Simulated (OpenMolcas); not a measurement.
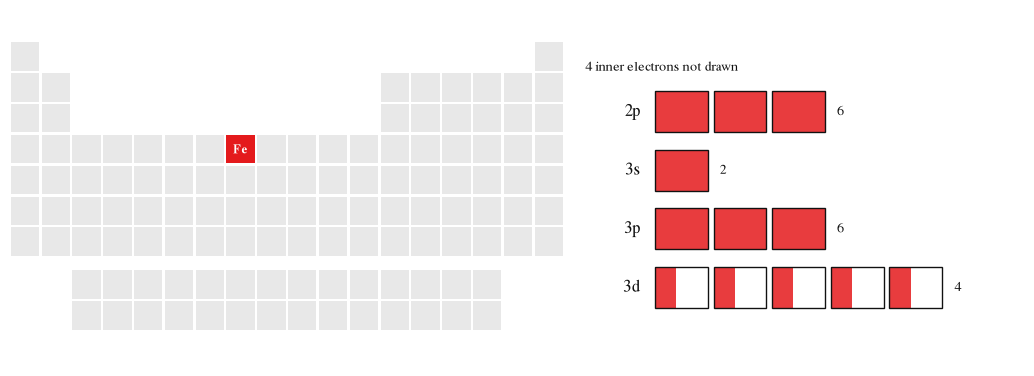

Left, the place of iron in the periodic table; right, the outer shells of the leading configuration of the lowest level: a box for each of the 2l + 1 orbitals, shaded by the share of the shell that is filled, with the electron count at the right.

## Fe⁴⁺: multiconfigurational calculation (part 1 of 2)

System: Fe⁴⁺, among 5 point charges of −2 e at 2.21 Å, square pyramid (C4v), axial distortion 1.12, whose field is part of the energies.
Method: state-averaged CASSCF, active space 4 electrons in the shell 3d, basis ANO-RCC-VTZP, DKH2 scalar Hamiltonian, spin-orbit coupling by RASSI with atomic mean-field integrals (OpenMolcas).

### The input
```
&GATEWAY
Coord
1

Fe 0.0 0.0 0.0
Basis=ANO-RCC-VTZP
Group=NoSym
NoMove
AngMom=0.0 0.0 0.0
AMFI
XField
5 Angstrom 0
2.210000 0.000000 0.000000 -2.000000
0.000000 2.210000 0.000000 -2.000000
-2.210000 0.000000 0.000000 -2.000000
0.000000 -2.210000 0.000000 -2.000000
0.000000 0.000000 2.475200 -2.000000
&SEWARD
&RASSCF
FileOrb=start.orb
Symmetry=1
Spin=5
nActEl=4 0 0
Inactive=9
Ras2=5
CIRoot=5 5 1
SDav=5
CIMx=300
Iter=120 100
PrWF=0.3
OrbListing=Nothing
MaxOrb=0
>>> COPY $Project.JobIph JOB001
&RASSCF
FileOrb=start.orb
Symmetry=1
Spin=3
nActEl=4 0 0
Inactive=9
Ras2=5
CIRoot=45 45 1
SDav=45
CIMx=300
Iter=120 100
PrWF=0.3
OrbListing=Nothing
MaxOrb=0
>>> COPY $Project.JobIph JOB002
&RASSCF
FileOrb=start.orb
Symmetry=1
Spin=1
nActEl=4 0 0
Inactive=9
Ras2=5
CIRoot=50 50 1
SDav=50
CIMx=300
Iter=120 100
PrWF=0.3
OrbListing=Nothing
MaxOrb=0
>>> COPY $Project.JobIph JOB003
&RASSI
NrOfJobIphs=3 5 45 50
1 2 3 4 5
1 2 3 4 5 6 7 8 9 10 11 12 13 14 15 16 17 18 19 20 21 22 23 24 25 26 27
28 29 30 31 32 33 34 35 36 37 38 39 40 41 42 43 44 45
1 2 3 4 5 6 7 8 9 10 11 12 13 14 15 16 17 18 19 20 21 22 23 24 25 26 27
28 29 30 31 32 33 34 35 36 37 38 39 40 41 42 43 44 45 46 47 48 49 50
IphNames
JOB001
JOB002
JOB003
EJob
SpinOrbit
DIPRint=1.0
SOCoupling=1000.0
Subsets=2
Property=9
'ANGMOM' 1 'ANGMOM' 2 'ANGMOM' 3 'MLTPL  1' 1 'MLTPL  1' 2 'MLTPL  1' 3
'AMFI' 1 'AMFI' 2 'AMFI' 3
SOProperty=3
'ANGMOM' 1 'ANGMOM' 2 'ANGMOM' 3
```

The file start.orb holds starting orbitals from an earlier step. A driver script formed the levels outside the program, from RASSI's spin-orbit matrix and the active-space energies, averaged over the components of each term or state.

Hardware: 1 thread of Arm Neoverse V2, 24 GiB of memory available, shared host.

Run as:
```bash
OMP_NUM_THREADS=1 MOLCAS_MEM=1689 MOLCAS_PROJECT=a pymolcas a.inp > a.log  # once for each step of the input, in one work folder
```

### The program's output (extracts)
```
--- SEWARD ---
Basis set label: FE.ANO-RCC...6S5P3D2F1G.

      Electronic valence basis set:
      ------------------
      Associated Effective Charge  26.000000 au
      Associated Actual Charge     26.000000 au
      Nuclear Model: Point charge

      Shell  nPrim  nBasis  Cartesian Spherical Contaminant
         s      21       6        X
         p      15       5        X
         d      10       3                 X
         f       6       2                 X
         g       4       1                 X
                  Relativistic Douglas-Kroll-Hess integrals:
                    - DKH order of Hamiltonian: 2
                    - DKH order of Properties : 0
                  Atomic mean-field integrals
--- RASSCF ---
Wave function specifications:
      -----------------------------

      Number of closed shell electrons          18
      Number of electrons in active shells       4
      Max number of holes in RAS1 space          0
      Max nr of electrons in RAS3 space          0
      Number of inactive orbitals                9
      Number of active orbitals                  5
      Number of secondary orbitals              45
      Spin quantum number                      2.0
      State symmetry                             1
Orbital specifications:
      -----------------------

      Symmetry species                           1
                                                 a
      Frozen orbitals                            0
      Inactive orbitals                          9
      Active orbitals                            5
      RAS1 orbitals                              0
      RAS2 orbitals                              5
      RAS3 orbitals                              0
      Secondary orbitals                        45
      Deleted orbitals                           0
      Number of basis functions                 59
      Number of CSFs                             5
      Number of root(s) required                 5
      Iter CI   SX   CI       RASSCF       Energy    max ROT     max BLB   max BLB  Level Ln srch  Step   QN
          iter iter root      energy       change     param      element    value   shift minimum  type update
 Nr of preliminary CI iterations:   1
      Total energies have been shifted. Add                -1000.00 au
        1   1   11    0  -276.27839813    0.00E+00  -2.32E-01*   7  21 1 -6.57E-01*  0.00   0.00    SX    NO
        2   1   13    0  -276.84511787   -5.67E-01*  3.94E-02    9  23 1  2.68E-01*  0.07   0.00    SX    NO
        3   1   12    0  -276.87335034   -2.82E-02*  1.75E-02    7  21 1 -6.86E-02*  0.00   0.00    SX    NO
        4   1   12    0  -276.87723486   -3.88E-03* -9.32E-03    9  23 1  3.89E-02*  0.00   0.00    SX    NO
        5   1   11    0  -276.87805719   -8.22E-04* -3.48E-03    8  22 1 -1.78E-02*  0.00   0.67    QN   YES
        6   1    9    0  -276.87831615   -2.59E-04* -2.07E-04   12  34 1 -2.96E-04*  0.00   1.02    QN   YES
        7   1    8    0  -276.87831635   -1.97E-07* -1.62E-04   12  17 1 -9.57E-05   0.00   0.75    QN   YES
        8   1    6    0  -276.87831638   -3.39E-08* -8.35E-05   12  17 1  4.51E-05   0.00   0.85    QN   YES
        9   1    7    0  -276.87831638   -1.58E-09  -2.92E-05   12  17 1 -2.31E-05   0.00   0.59    QN   YES
      Convergence after  9 iterations
       10   1    7    0  -276.87831638   -1.71E-09  -2.92E-05   12  20 1 -2.99E-06   0.00   0.59    QN   YES
      Natural orbitals and occupation numbers for root  1
      sym 1:   1.000000   1.000000   1.000000   1.000000  -0.000000
      Natural orbitals and occupation numbers for root  2
      sym 1:   0.000000   1.000000   1.000000   1.000000   1.000000
      Natural orbitals and occupation numbers for root  3
      sym 1:   1.000000   0.000000   1.000000   1.000000   1.000000
::    RASSCF root number  1 Total energy:  -1276.89157520
::    RASSCF root number  2 Total energy:  -1276.88574293
::    RASSCF root number  3 Total energy:  -1276.87210033
::    RASSCF root number  4 Total energy:  -1276.87210033
::    RASSCF root number  5 Total energy:  -1276.87006314
--- RASSCF ---
Wave function specifications:
      -----------------------------

      Number of closed shell electrons          18
      Number of electrons in active shells       4
      Max number of holes in RAS1 space          0
      Max nr of electrons in RAS3 space          0
      Number of inactive orbitals                9
      Number of active orbitals                  5
      Number of secondary orbitals              45
      Spin quantum number                      1.0
      State symmetry                             1
Orbital specifications:
      -----------------------

      Symmetry species                           1
                                                 a
      Frozen orbitals                            0
      Inactive orbitals                          9
      Active orbitals                            5
      RAS1 orbitals                              0
      RAS2 orbitals                              5
      RAS3 orbitals                              0
      Secondary orbitals                        45
      Deleted orbitals                           0
      Number of basis functions                 59
      Number of CSFs                            45
      Number of root(s) required                45
      Iter CI   SX   CI       RASSCF       Energy    max ROT     max BLB   max BLB  Level Ln srch  Step   QN
          iter iter root      energy       change     param      element    value   shift minimum  type update
 Nr of preliminary CI iterations:   1
      Total energies have been shifted. Add                -1000.00 au
        1   1   11    0  -276.69155953    0.00E+00  -1.26E-02   12  29 1 -1.71E-02*  0.00   0.00    SX    NO
        2   1   11    0  -276.69251541   -9.56E-04* -4.39E-03    9  22 1 -1.69E-02*  0.00   0.00    SX    NO
        3   1   11    0  -276.69264028   -1.25E-04* -2.42E-03    9  22 1  6.35E-03*  0.00   0.00    SX    NO
        4   1   10    0  -276.69266942   -2.91E-05* -1.20E-03    7  23 1 -3.46E-03*  0.00   0.00    SX    NO
        5   1    9    0  -276.69267677   -7.35E-06* -4.11E-04    9  22 1  1.70E-03*  0.00   0.67    QN   YES
        6   1    6    0  -276.69267926   -2.49E-06* -2.59E-05   12  16 1  1.06E-05   0.00   1.00    QN   YES
        7   1    5    0  -276.69267926   -1.58E-10  -1.64E-05   12  17 1 -1.03E-05   0.00   0.56    QN   YES
      Convergence after  7 iterations
        8   1    5    0  -276.69267926   -2.94E-10  -1.64E-05   12  17 1  1.60E-06   0.00   0.56    QN   YES
      Natural orbitals and occupation numbers for root  1
      sym 1:   1.047425   0.941496   0.919754   0.941496   0.149830
      Natural orbitals and occupation numbers for root  2
      sym 1:   1.114869   1.026774   0.813934   0.878816   0.165606
      Natural orbitals and occupation numbers for root  3
      sym 1:   1.026774   0.878816   0.165606   1.114869   0.813934
::    RASSCF root number  1 Total energy:  -1276.76456857
::    RASSCF root number  2 Total energy:  -1276.76419346
::    RASSCF root number  3 Total energy:  -1276.76419346
::    RASSCF root number  4 Total energy:  -1276.76323746
::    RASSCF root number  5 Total energy:  -1276.75943055
::    RASSCF root number  6 Total energy:  -1276.75943055
::    RASSCF root number  7 Total energy:  -1276.75939080
::    RASSCF root number  8 Total energy:  -1276.75915744
::    RASSCF root number  9 Total energy:  -1276.75759175
::    RASSCF root number 10 Total energy:  -1276.75098933
::    RASSCF root number 11 Total energy:  -1276.75098933
::    RASSCF root number 12 Total energy:  -1276.74629538
::    RASSCF root number 13 Total energy:  -1276.74619397
::    RASSCF root number 14 Total energy:  -1276.74619397
::    RASSCF root number 15 Total energy:  -1276.74187297
::    RASSCF root number 16 Total energy:  -1276.74157403
::    RASSCF root number 17 Total energy:  -1276.74157403
::    RASSCF root number 18 Total energy:  -1276.74114200
::    RASSCF root number 19 Total energy:  -1276.73590394
::    RASSCF root number 20 Total energy:  -1276.73424837
::    RASSCF root number 21 Total energy:  -1276.73424837
::    RASSCF root number 22 Total energy:  -1276.72775233
::    RASSCF root number 23 Total energy:  -1276.72657298
::    RASSCF root number 24 Total energy:  -1276.72657298
::    RASSCF root number 25 Total energy:  -1276.72575148
::    RASSCF root number 26 Total energy:  -1276.72478102
::    RASSCF root number 27 Total energy:  -1276.72423195
::    RASSCF root number 28 Total energy:  -1276.72162394
::    RASSCF root number 29 Total energy:  -1276.72051070
::    RASSCF root number 30 Total energy:  -1276.72051070
--- RASSCF ---
Wave function specifications:
      -----------------------------

      Number of closed shell electrons          18
      Number of electrons in active shells       4
      Max number of holes in RAS1 space          0
      Max nr of electrons in RAS3 space          0
      Number of inactive orbitals                9
      Number of active orbitals                  5
      Number of secondary orbitals              45
      Spin quantum number                      0.0
      State symmetry                             1
Orbital specifications:
      -----------------------

      Symmetry species                           1
                                                 a
      Frozen orbitals                            0
      Inactive orbitals                          9
      Active orbitals                            5
      RAS1 orbitals                              0
      RAS2 orbitals                              5
      RAS3 orbitals                              0
      Secondary orbitals                        45
      Deleted orbitals                           0
      Number of basis functions                 59
      Number of CSFs                            50
      Number of root(s) required                50
      Iter CI   SX   CI       RASSCF       Energy    max ROT     max BLB   max BLB  Level Ln srch  Step   QN
          iter iter root      energy       change     param      element    value   shift minimum  type update
 Nr of preliminary CI iterations:   1
      Total energies have been shifted. Add                -1000.00 au
        1   1   11    0  -276.60041875    0.00E+00   5.66E-03   10  27 1 -8.13E-03*  0.00   0.00    SX    NO
        2   1   10    0  -276.60065584   -2.37E-04* -1.79E-03    7  23 1 -8.43E-03*  0.00   0.00    SX    NO
        3   1   10    0  -276.60068665   -3.08E-05* -9.46E-04    7  23 1  3.19E-03*  0.00   0.00    SX    NO
        4   1    9    0  -276.60069392   -7.27E-06* -4.52E-04    7  23 1 -1.75E-03*  0.00   0.00    SX    NO
        5   1    9    0  -276.60069576   -1.84E-06* -1.50E-04    7  23 1  8.63E-04*  0.00   0.66    QN   YES
        6   1    5    0  -276.60069639   -6.26E-07* -4.35E-06   12  16 1  1.50E-06   0.00   1.00    QN   YES
        7   1    5    0  -276.60069639   -1.16E-11   2.44E-06   12  17 1 -1.56E-06   0.00   0.59    QN   YES
      Convergence after  7 iterations
        8   1    5    0  -276.60069639   -1.55E-11   2.44E-06   12  17 1  1.53E-07   0.00   0.59    QN   YES
      Natural orbitals and occupation numbers for root  1
      sym 1:   1.154653   0.697983   0.220189   0.772523   1.154653
      Natural orbitals and occupation numbers for root  2
      sym 1:   1.142085   0.998509   0.075725   0.799846   0.983835
      Natural orbitals and occupation numbers for root  3
      sym 1:   1.142085   0.983835   0.075725   0.998509   0.799846
::    RASSCF root number  1 Total energy:  -1276.70694116
::    RASSCF root number  2 Total energy:  -1276.70649770
::    RASSCF root number  3 Total energy:  -1276.70649770
::    RASSCF root number  4 Total energy:  -1276.70593716
::    RASSCF root number  5 Total energy:  -1276.70010869
::    RASSCF root number  6 Total energy:  -1276.69918866
::    RASSCF root number  7 Total energy:  -1276.69918866
::    RASSCF root number  8 Total energy:  -1276.69691649
::    RASSCF root number  9 Total energy:  -1276.69645556
::    RASSCF root number 10 Total energy:  -1276.69173437
::    RASSCF root number 11 Total energy:  -1276.69173437
::    RASSCF root number 12 Total energy:  -1276.69126064
::    RASSCF root number 13 Total energy:  -1276.68964574
::    RASSCF root number 14 Total energy:  -1276.68933904
::    RASSCF root number 15 Total energy:  -1276.68933904
::    RASSCF root number 16 Total energy:  -1276.68919731
::    RASSCF root number 17 Total energy:  -1276.68736982
::    RASSCF root number 18 Total energy:  -1276.68714279
::    RASSCF root number 19 Total energy:  -1276.68298052
::    RASSCF root number 20 Total energy:  -1276.68192990
::    RASSCF root number 21 Total energy:  -1276.68192990
::    RASSCF root number 22 Total energy:  -1276.68180327
::    RASSCF root number 23 Total energy:  -1276.65895409
::    RASSCF root number 24 Total energy:  -1276.64277671
::    RASSCF root number 25 Total energy:  -1276.64196702
::    RASSCF root number 26 Total energy:  -1276.64196702
::    RASSCF root number 27 Total energy:  -1276.63998661
::    RASSCF root number 28 Total energy:  -1276.63556157
::    RASSCF root number 29 Total energy:  -1276.61244244
::    RASSCF root number 30 Total energy:  -1276.60922741
```

(Continued in part 2.) Outcome of the run: converged.

Time and hardware: the OpenMolcas run behind this took 22 s of wall time on one thread of Arm Neoverse V2. The machine was shared with other jobs, which can slow a run.
